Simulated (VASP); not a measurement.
# The band structure of CaF₂, by element

Fluorite (CaF₂) (space group Fm3̄m, No. 225), with a = 5.462 Å. An LDA calculation by VASP (a plane-wave cutoff of 460 eV and 10 × 10 × 10 k-points). The size of the dots shows how much of each state lies on each element, as shares of the weight projected on atoms.

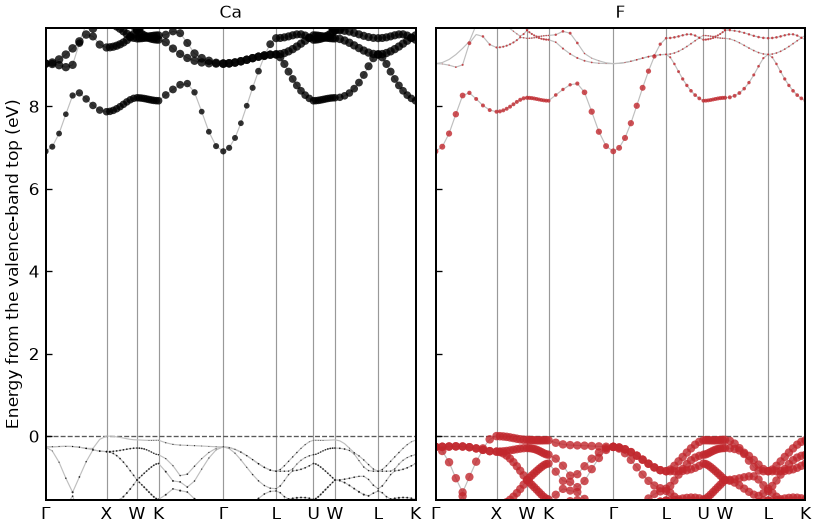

At the valence-band top, at X, nearly all of the weight lies on F. At the conduction-band bottom, at Γ, 53 % of the weight lies on Ca and 47 % on F. On the lines shown, the highest filled state is at X, the lowest empty one at Γ. The gap between them is 6.91 eV and indirect; the smallest vertical gap is 7.17 eV, at Γ. Gaps from LDA tend to fall short of measured ones, often by a third or more.

Cost of the run (VASP, SCF and bands, LDA, CaF2, 3 atoms, k-mesh 10×10×10, cutoff 460 eV): 70 s of wall time on 4 MPI ranks of AMD EPYC 7R43 (Zen 3), shared host.
